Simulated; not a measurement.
# Al interstitial in AlH₃: how the atoms around it move

An Al interstitial in AlH₃, a crystal with space group R3̄c: charge state +3, in a supercell of 65 atoms. The atoms were relaxed with r²SCAN.

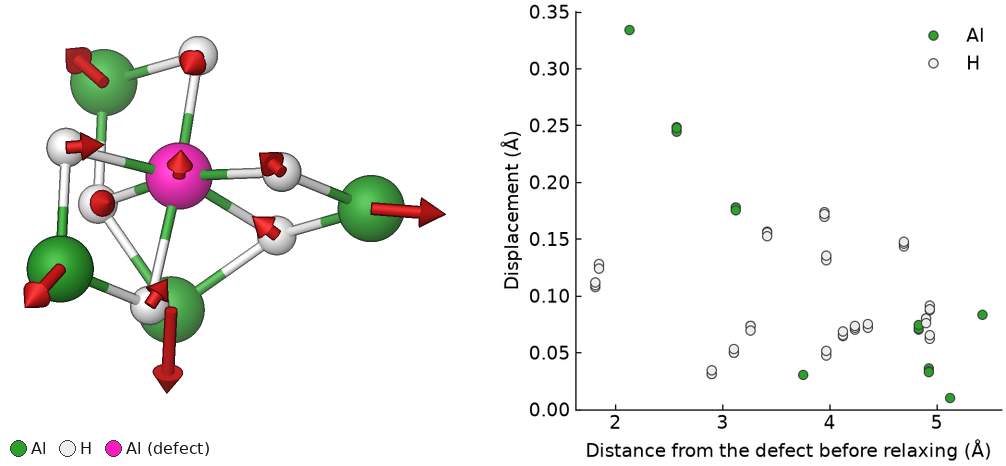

Left: the surroundings of the defect before relaxing, with arrows 4 times as long as the displacements. Right: how far each other atom moves.

The nearest neighbours of the Al atom are six H. Their distance from it shrinks from 1.83 to 1.73 Å on average. Al itself leaves the site's centre by 0.11 Å. The largest displacement of another atom is 0.33 Å; beyond 4.4 Å, half the shortest distance between a defect and its periodic image, no atom moves by more than 0.15 Å.

Run time: 32 s on 4 threads of Arm Neoverse V1, shared host (relaxation of atoms, r2SCAN, Al17H48, 65 atoms, charge +3, k-mesh 1×1×1, cutoff 500 eV).
